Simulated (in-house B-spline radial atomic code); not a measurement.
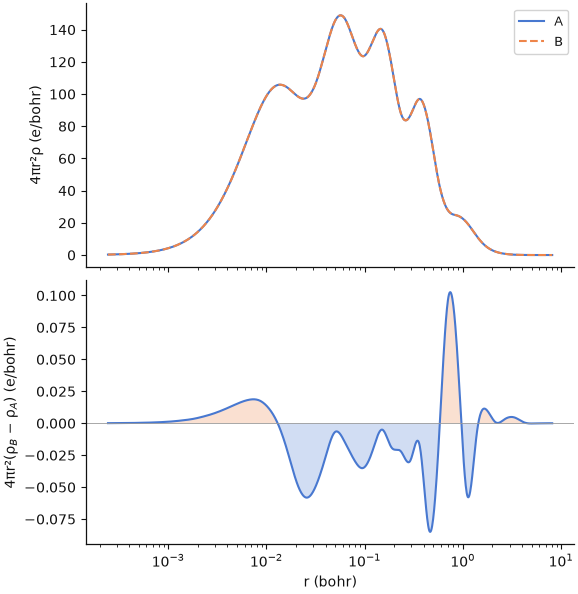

The Pb³⁺ ion in [Xe] 4f14 5d10 6s1 (high spin) was computed by two methods: revTPSS; wB97X. Both runs are non-relativistic, spin-polarised and spherical. Computed with an in-house B-spline radial code.

The plot shows both radial densities and the radial density of run B less that of run A; on the logarithmic r axis, areas aren't charges.

A is wB97X and B is revTPSS.

### How do the two densities differ?

B holds 0.036 electrons more than A where the difference is positive (most at r = 0.75 bohr) and as many fewer where it is negative (most at r = 0.46 bohr), out of 79 electrons.

Cost: of two timed runs behind this, the shorter took 0.54 s of wall time and the longer 3.2 s, on one thread (processor not recorded).
